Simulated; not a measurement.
# Charge trapping in glassy 61P2O5-39K2O (mol %) (152 atoms)

Aim: add and remove one electron in glassy 61P2O5-39K2O (mol %) (152 atoms), with atoms held and relaxed, and read trapping energy and localisation.

Method: Kohn-Sham DFT, PBEsol, PAW (set soft_2), plane waves.

### Step 1. The structure

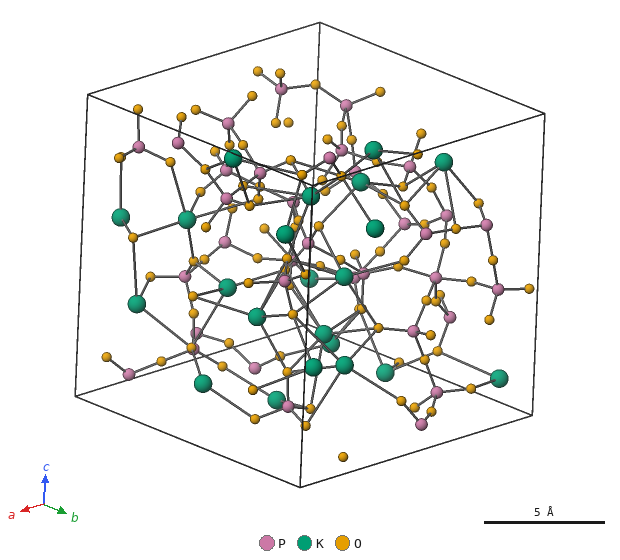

The cell as given, from a free direction (phosphorus pink, potassium teal, oxygen orange). Bonds to atoms that aren't drawn are left out. Some periodic images of atoms are drawn too.

The cell holds 152 atoms: 34 P, 22 K and 96 O. Cell: a = 13.523 Å, b = 13.523 Å, c = 13.523 Å, α = 90.0°, β = 90.0°, γ = 90.0°. 152 atoms (34 P, 22 K, 96 O) placed at random at 2.47 g/cm³, melted at 4000 K for 10 ps at fixed volume with the Morse and Coulomb pair potential with partial charges (Pedone, Malavasi, Menziani, Cormack and Segre, J. Phys. Chem. B 110, 11780 (2006)). Quenched from 4000 K to 300 K at 500 K/ps and fixed volume, held 10 ps at zero pressure.

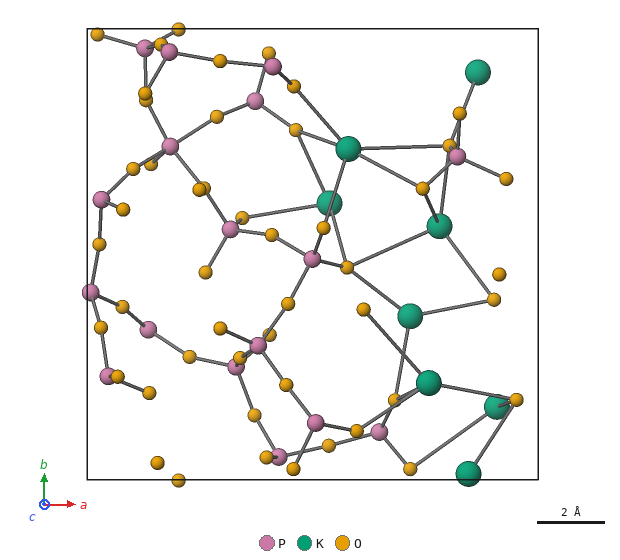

A slice 6 Å thick through the middle of the cell. Bonds to atoms that aren't drawn are left out.

Limits known from the start: The quench rate of 500 K/ps is orders of magnitude faster than experiment, which tends to freeze in extra defects. The network of bonds at the start is that of the classical potential that made the cell, and needn't be the one that DFT or experiment would give. The Brillouin zone is sampled at Γ only, in a cell whose shortest periodic width is 14 Å.

### Step 2. Single point at the start

The forces at the start show how far the geometry lies from a minimum of this functional.

File input.yaml:

```yaml
crystal:
  lattice:
    - [13.52271, 0.0, 0.0]
    - [0.0, 13.52271, 0.0]
    - [0.0, 0.0, 13.52271]
  atoms:
    - { symbol: P, position: [0.26523, 0.10954, 0.87583] }
    - { symbol: P, position: [0.41212, 0.91585, 0.67448] }
    - { symbol: P, position: [0.12827, 0.95623, 0.43478] }
    - { symbol: P, position: [0.29311, 0.87222, 0.1076] }
    - { symbol: P, position: [0.42478, 0.05026, 0.38826] }
    - { symbol: P, position: [0.0317, 0.62076, 0.55501] }
    - { symbol: P, position: [0.58898, 0.20831, 0.8684] }
    - { symbol: P, position: [0.08494, 0.21565, 0.81] }
    - { symbol: P, position: [0.31785, 0.55484, 0.41135] }
    - { symbol: P, position: [0.13577, 0.3325, 0.28695] }
    - { symbol: P, position: [0.82246, 0.05328, 0.04633] }
    - { symbol: P, position: [0.64796, 0.10557, 0.34505] }
    - { symbol: P, position: [0.00768, 0.41492, 0.45958] }
    - { symbol: P, position: [0.88198, 0.11508, 0.83226] }
    - { symbol: P, position: [0.7128, 0.22038, 0.15476] }
    - { symbol: P, position: [0.18448, 0.7386, 0.42084] }
    - { symbol: P, position: [0.16241, 0.58256, 0.73636] }
    - { symbol: P, position: [0.49935, 0.48914, 0.53496] }
    - { symbol: P, position: [0.37916, 0.297, 0.58434] }
    - { symbol: P, position: [0.50678, 0.1256, 0.66924] }
    - { symbol: P, position: [0.41989, 0.1995, 0.01527] }
    - { symbol: P, position: [0.05602, 0.67836, 0.24143] }
    - { symbol: P, position: [0.18213, 0.94806, 0.6586] }
    - { symbol: P, position: [0.82089, 0.71624, 0.55526] }
    - { symbol: P, position: [0.04705, 0.22903, 0.58564] }
    - { symbol: P, position: [0.33022, 0.25023, 0.36553] }
    - { symbol: P, position: [0.96347, 0.36764, 0.94146] }
    - { symbol: P, position: [0.86287, 0.48924, 0.77006] }
    - { symbol: P, position: [0.72626, 0.65894, 0.09997] }
    - { symbol: P, position: [0.25424, 0.37354, 0.74994] }
    - { symbol: P, position: [0.64132, 0.4091, 0.7771] }
    - { symbol: P, position: [0.37276, 0.83918, 0.3192] }
    [... 114 atom lines left out ...]
    - { symbol: O, position: [0.13779, 0.1919, 0.53251] }
    - { symbol: O, position: [0.45844, 0.87195, 0.58367] }
    - { symbol: O, position: [0.80351, 0.74029, 0.44766] }
    - { symbol: O, position: [0.33908, 0.26968, 0.48424] }
    - { symbol: O, position: [0.28759, 0.80451, 0.39018] }
    - { symbol: O, position: [0.59008, 0.4891, 0.83196] }
kpoints:
  mp_grid: { grid: [1, 1, 1] }
hamiltonian:
  xc: pbesol
scf:
  occupations: { method: gaussian, width: 0.05 }
output:
  forces: true
```

On the command line:

```sh
$ dft run input.yaml --threads 4 --pin off --max-ram 15872MiB --backend cpu --events-out ev --progress --plain --runs-dir out
```

Numbers of over 12 decimals in the logs are rounded to 6 here.

The program printed:

```text
[...]
Pseudopotentials: kind: paw
Pseudopotential: P, paw, valence charge 5, recommended cutoff 420 eV (normal), P.paw
Pseudopotential: K, paw, valence charge 9, recommended cutoff 420 eV (normal), K.paw
Pseudopotential: O, paw, valence charge 6, recommended cutoff 420 eV (normal), O.paw
[...]
Crystal: 152 atoms, lattice volume = 2472.813 Å³
Basis set: ecut = 420 eV, 48489 PW (Γ), exchange–correlation on 192×192×192 points (8 copies of the dense FFT grid, shifted against one another)
Bands: 624, of which v1, the nominal top of the filled ones, is band 472 counted from 1 (471 counted from 0)
Symmetry: 1 space group operations
Space group: P1 (ITA 1), of the structure as read, at distance tolerance 1.4e-4 Å
k-points: 1
[...]
Initial density: superposition of atomic densities (neutral atoms: chi_scale 0, normalization atom), corrected by the library's trained network
Initial wavefunctions: pseudopotential atomic-orbital guess
[...]
SCF iter   1: F=—  HF=-112414.793365 eV  |F-HF|=—  |Δ(HF+E_count)|=         —  Δρ=9.77e-3  dr2=2.10e0  ethr=1.77e-3  ⟨swp⟩=8.0  Hψ=3262  notcnv=0  defer=137
preconditioner: auto → Resta (q_TF=auto, 2.324 Å⁻¹)  ε∞=3.0  [insulator: Δε(μ)=2.226 eV  Ē_g=15.890 eV  σ=0.050 eV  W_gap=1.00  n_scr=514 (ndim 8)  ℏωp=22.4 eV  f_vac=0.214  D(μ)=0.00/eV (n_scr^D=0)  ε∞_Penn≈3.0]
SCF iter   2: F=—  HF=-112414.248987 eV  |F-HF|=—  |Δ(HF+E_count)|=   5.44e-1  Δρ=2.61e-3  dr2=2.24e-1  ethr=2.22e-4  ⟨swp⟩=3.0  Hψ=1122  notcnv=0  defer=144
SCF iter   3: F=—  HF=-112414.202896 eV  |F-HF|=—  |Δ(HF+E_count)|=   4.61e-2  Δρ=1.29e-3  dr2=8.57e-2  ethr=2.38e-5  ⟨swp⟩=3.0  Hψ=819  notcnv=0  defer=67
automatic band count: iteration 3 solves 547 bands in place of 624: the levels show a gap, and the empty bands left out lie too high to hold charge; the band table lists the bands solved (type scf.n_extra_bands for more)
SCF iter   4: F=—  HF=-112414.184163 eV  |F-HF|=—  |Δ(HF+E_count)|=   1.87e-2  Δρ=8.44e-4  dr2=1.78e-2  ethr=9.08e-6  ⟨swp⟩=3.0  Hψ=895  notcnv=0  defer=67
SCF iter   5: F=—  HF=-112414.180784 eV  |F-HF|=—  |Δ(HF+E_count)|=   3.38e-3  Δρ=2.55e-4  dr2=1.93e-3  ethr=1.89e-6  ⟨swp⟩=3.0  Hψ=1180  notcnv=0  defer=68
[...]
SCF iter  10: F=—  HF=-112414.182060 eV  |F-HF|=—  |Δ(HF+E_count)|=   8.41e-7  Δρ=2.79e-6  dr2=2.32e-7  ethr=2.05e-10  ⟨swp⟩=3.0  Hψ=1085  notcnv=0  defer=68
SCF iter  11: F=-112414.182061 eV  HF=-112414.182061 eV  |F-HF|=2.56e-8  |Δ(HF+E_count)|=   3.25e-7  Δρ=1.98e-6  dr2=8.55e-8  ethr=1.06e-11  ⟨swp⟩=6.0  Hψ=1934  notcnv=0
SCF 1 converged in 11 iterations: F = -112414.182061 eV  dr2 = 8.55e-8
[...]
SCF converged after 11 iterations
Free energy (F): -112414.182061 eV
Harris-Foulkes:  -112414.182061 eV  (|F-HF|=2.56e-8)
Internal energy: -112414.182061 eV  (E = F + TS)
E sigma→0 (E₀):  -112414.182061 eV
Fermi energy:    4.771767 eV
--- Per-component energies (eV) ---
[...]
Σ components = -112414.182061   (vs F -112414.182061, Δ=0.00e0)
--- Forces (eV/Å), atoms counted from 1 ---
  atom   1  P      4.37981380    -2.24272028    -3.10952954
  atom   2  P     -0.06065685    -1.90185158    -3.54539665
  atom   3  P      1.46515669     2.22069369    -0.96590883
  atom   4  P      1.15634672     3.21112480    -0.78516877
[...]
atom 152  O     -1.30699368     1.18674778     1.14327074
  max |Σ_I F_I| component: 7.57e-5 eV/Å
```

Elapsed: 42 s, on 4 threads of Arm Neoverse V2, shared host; peak memory 3.8 GiB; 2.7 min of CPU time.

The r.m.s. force at the start is 1.5 eV/Å.

### Step 3. Relaxation

The atoms are relaxed in the fixed cell, aiming at the force tolerance of the input.

File input.yaml:

```yaml
crystal:
  lattice:
    - [13.52271, 0.0, 0.0]
    - [0.0, 13.52271, 0.0]
    - [0.0, 0.0, 13.52271]
  atoms:
    [... the 152 atom lines of step 2 ...]
kpoints:
  mp_grid: { grid: [1, 1, 1] }
hamiltonian:
  xc: pbesol
scf:
  occupations: { method: gaussian, width: 0.05 }
output:
  forces: true
relax:
  f_tol: 0.05
  max_steps: 120
```

The program printed:

```text
[...]
Pseudopotentials: kind: paw
Pseudopotential: P, paw, valence charge 5, recommended cutoff 420 eV (normal), P.paw
Pseudopotential: K, paw, valence charge 9, recommended cutoff 420 eV (normal), K.paw
Pseudopotential: O, paw, valence charge 6, recommended cutoff 420 eV (normal), O.paw
[... 3 lines on functional and potentials left out ...]
Crystal: 152 atoms, lattice volume = 2472.813 Å³
Basis set: ecut = 420 eV, 48489 PW (Γ), exchange–correlation on 192×192×192 points (8 copies of the dense FFT grid, shifted against one another)
Bands: 624, of which v1, the nominal top of the filled ones, is band 472 counted from 1 (471 counted from 0)
Symmetry: 1 space group operations
Space group: P1 (ITA 1), of the structure as read, at distance tolerance 1.4e-4 Å
k-points: 1
[... 10 lines on functional and potentials left out ...]
Initial density: superposition of atomic densities (neutral atoms: chi_scale 0, normalization atom), corrected by the library's trained network
Initial wavefunctions: pseudopotential atomic-orbital guess
[...]
SCF iter   1: F=—  HF=-112414.793365 eV  |F-HF|=—  |Δ(HF+E_count)|=         —  Δρ=9.77e-3  dr2=2.10e0  ethr=1.77e-3  ⟨swp⟩=8.0  Hψ=3262  notcnv=0  defer=137
preconditioner: auto → Resta (q_TF=auto, 2.324 Å⁻¹)  ε∞=3.0  [insulator: Δε(μ)=2.226 eV  Ē_g=15.890 eV  σ=0.050 eV  W_gap=1.00  n_scr=514 (ndim 8)  ℏωp=22.4 eV  f_vac=0.214  D(μ)=0.00/eV (n_scr^D=0)  ε∞_Penn≈3.0]
[...]
SCF iter   6: F=—  HF=-112414.181991 eV  |F-HF|=—  |Δ(HF+E_count)|=   6.36e-4  Δρ=1.49e-4  dr2=4.78e-4  ethr=2.08e-7  ⟨swp⟩=3.0  Hψ=1057  notcnv=0  defer=147
SCF iter   7: F=-112414.182040 eV  HF=-112414.182009 eV  |F-HF|=3.09e-5  |Δ(HF+E_count)|=   1.83e-5  Δρ=4.84e-5  dr2=5.34e-5  ethr=6.62e-9  ⟨swp⟩=5.0  Hψ=2324  notcnv=0
SCF 1 converged in 7 iterations: F = -112414.182040 eV  dr2 = 5.34e-5
[...]
relax step   1: F+E_penalty+E_count = -112414.18203996 eV  Δ(F+E_penalty+E_count) = +0.000e0 eV  max|allowed force component| = 5.076e0 eV/Å  Δτ_max = 0.0000 Å  (7 SCF iters, dr2 threshold 6.25e-5 eV, accepted)
[... from here on, the SCF cycles and remarks between the steps are left out, and one step in 5 is shown ...]
relax step   2: F+E_penalty+E_count = -112421.18268242 eV  Δ(F+E_penalty+E_count) = -7.001e0 eV  max|allowed force component| = 3.737e0 eV/Å  Δτ_max = 0.1985 Å  (7 SCF iters, dr2 threshold 1.00e-4 eV, accepted)
relax step   5: F+E_penalty+E_count = -112431.21120855 eV  Δ(F+E_penalty+E_count) = -1.213e0 eV  max|allowed force component| = 5.570e-1 eV/Å  Δτ_max = 0.1950 Å  (7 SCF iters, dr2 threshold 1.00e-4 eV, accepted)
relax step  10: F+E_penalty+E_count = -112433.97040084 eV  Δ(F+E_penalty+E_count) = -3.913e-1 eV  max|allowed force component| = 3.972e-1 eV/Å  Δτ_max = 0.1951 Å  (7 SCF iters, dr2 threshold 7.71e-5 eV, accepted)
relax step  15: F+E_penalty+E_count = -112435.36492598 eV  Δ(F+E_penalty+E_count) = -2.412e-1 eV  max|allowed force component| = 6.371e-1 eV/Å  Δτ_max = 0.1947 Å  (7 SCF iters, dr2 threshold 9.20e-5 eV, accepted)
relax step  20: F+E_penalty+E_count = -112436.52021377 eV  Δ(F+E_penalty+E_count) = -1.902e-1 eV  max|allowed force component| = 4.382e-1 eV/Å  Δτ_max = 0.1800 Å  (7 SCF iters, dr2 threshold 5.45e-5 eV, accepted)
relax step  25: F+E_penalty+E_count = -112437.13644748 eV  Δ(F+E_penalty+E_count) = -6.715e-2 eV  max|allowed force component| = 2.923e-1 eV/Å  Δτ_max = 0.1883 Å  (7 SCF iters, dr2 threshold 2.41e-5 eV, accepted)
relax step  30: F+E_penalty+E_count = -112437.57962446 eV  Δ(F+E_penalty+E_count) = -1.170e-1 eV  max|allowed force component| = 2.930e-1 eV/Å  Δτ_max = 0.1952 Å  (7 SCF iters, dr2 threshold 5.49e-5 eV, accepted)
relax step  35: F+E_penalty+E_count = -112437.93590132 eV  Δ(F+E_penalty+E_count) = -6.214e-2 eV  max|allowed force component| = 2.318e-1 eV/Å  Δτ_max = 0.1956 Å  (7 SCF iters, dr2 threshold 3.40e-5 eV, accepted)
relax step  40: F+E_penalty+E_count = -112438.30238588 eV  Δ(F+E_penalty+E_count) = -4.993e-2 eV  max|allowed force component| = 2.092e-1 eV/Å  Δτ_max = 0.1553 Å  (7 SCF iters, dr2 threshold 4.48e-5 eV, accepted)
relax step  45: F+E_penalty+E_count = -112438.47330988 eV  Δ(F+E_penalty+E_count) = -2.850e-2 eV  max|allowed force component| = 2.403e-1 eV/Å  Δτ_max = 0.1253 Å  (6 SCF iters, dr2 threshold 6.86e-5 eV, accepted)
relax step  50: F+E_penalty+E_count = -112438.71369034 eV  Δ(F+E_penalty+E_count) = -6.733e-2 eV  max|allowed force component| = 4.323e-1 eV/Å  Δτ_max = 0.1997 Å  (7 SCF iters, dr2 threshold 1.00e-4 eV, accepted)
relax step  53: F+E_penalty+E_count = -112438.89350338 eV  Δ(F+E_penalty+E_count) = -7.518e-2 eV  max|allowed force component| = 1.807e-1 eV/Å  Δτ_max = 0.1915 Å  (7 SCF iters, dr2 threshold 5.89e-5 eV, accepted)
Step cancelled. What follows is not a result of the run: it is the report of the last solve that finished, which converged after 7 SCF iterations.
Free energy (F): -112438.893503 eV
Harris-Foulkes:  -112438.893501 eV  (|F-HF|=2.69e-6)
Internal energy: -112438.893503 eV  (E = F + TS)
E sigma→0 (E₀):  -112438.893503 eV
Fermi energy:    4.776967 eV
--- Per-component energies (eV) ---
[...]
Σ components = -112438.893503   (vs F -112438.893503, Δ=0.00e0)
--- Forces (eV/Å), atoms counted from 1 ---
  atom   1  P     -0.04038402     0.05367761    -0.02471270
  atom   2  P      0.11548752    -0.01101467     0.10469577
  atom   3  P     -0.01286613     0.03295057    -0.06568760
  atom   4  P      0.02030574     0.02687797     0.03865846
[...]
atom 152  O     -0.00600214    -0.03530035    -0.00450983
  max |Σ_I F_I| component: 6.65e-4 eV/Å
End of that report.
Error: SIGTERM received: cancelled by the caller after 53 completed ionic steps
```

Wall time 27 min (4 threads); peak memory 3.9 GiB.

The relaxation was stopped at its limit after 53 steps, 24.7 eV below its start, with a largest force component of 0.18 eV/Å.

[end of part 1 of 4]

[Logs are printed without paths, hosts, clocks, repeated set-up lines and the standing remarks that a program may print on its own settings, such as how far it seeks lower states.]

[Hosts, paths, dates, database ids (printed as entryN), source tags and the programs' standing remarks are cut or masked in the printed files.]
